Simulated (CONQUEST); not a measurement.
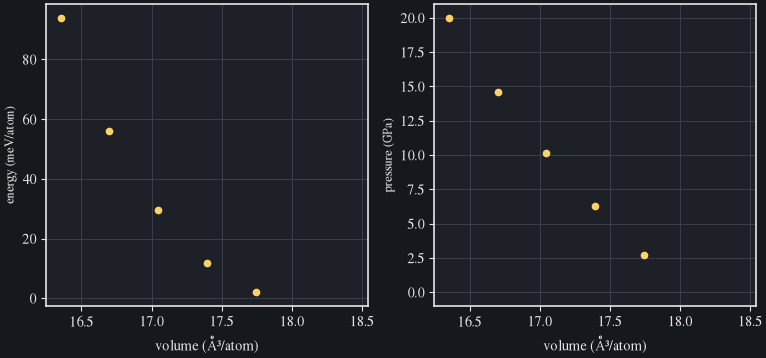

The plot gives the computed energy and pressure against volume for NbAs, space group I4_1md (No. 109).

Starting cell:
```cif
data_structure
_symmetry_space_group_name_H-M 'P 1'
_symmetry_Int_Tables_number 1
_cell_length_a 3.4517
_cell_length_b 3.4517
_cell_length_c 11.6800
_cell_angle_alpha 90.000
_cell_angle_beta 90.000
_cell_angle_gamma 90.000
_cell_volume 139.16
loop_
_atom_site_label
_atom_site_type_symbol
_atom_site_fract_x
_atom_site_fract_y
_atom_site_fract_z
_atom_site_occupancy
Nb1 Nb 0.00000 0.50000 0.00000 1
Nb2 Nb 0.50000 0.00000 0.50000 1
Nb3 Nb 0.00000 0.00000 0.75000 1
Nb4 Nb 0.50000 0.50000 0.25000 1
As1 As 0.00000 0.50000 0.41600 1
As2 As 0.50000 0.00000 0.91600 1
As3 As 0.00000 0.00000 0.16600 1
As4 As 0.50000 0.50000 0.66600 1
```

Method: DFT in numerical atomic orbitals with pseudopotentials, no spin polarisation; energies at scaled volumes of the given cell, shape and fractions fixed, counted from the fit's minimum, third-order Birch-Murnaghan fit (CONQUEST 1.3). Level: PBE.

k mesh 5×5×2; occupations Fermi–Dirac; smearing width 0.05 eV; potentials PseudoDojo NC PBE; program settings basis DZP, grid points 36,36,120.

The points at volume 18.09 Å³/atom and 18.44 Å³/atom are left out of the plot. What values does the calculation give there?

| volume (Å³/atom) | energy (meV/atom) | pressure (GPa) |
| --- | --- | --- |
| 18.09 | 0.14 | −0.77 |
| 18.44 | 4.97 | −3.64 |

Limits of the calculation: shape and atomic fractions are frozen while scaling, which makes layered, chain and framework solids too stiff.

Time and hardware: the PBE equation of state behind this took 8.8 min of wall time on one thread of AMD EPYC 9R45 (Zen 5). The host was shared, so the time is rough.
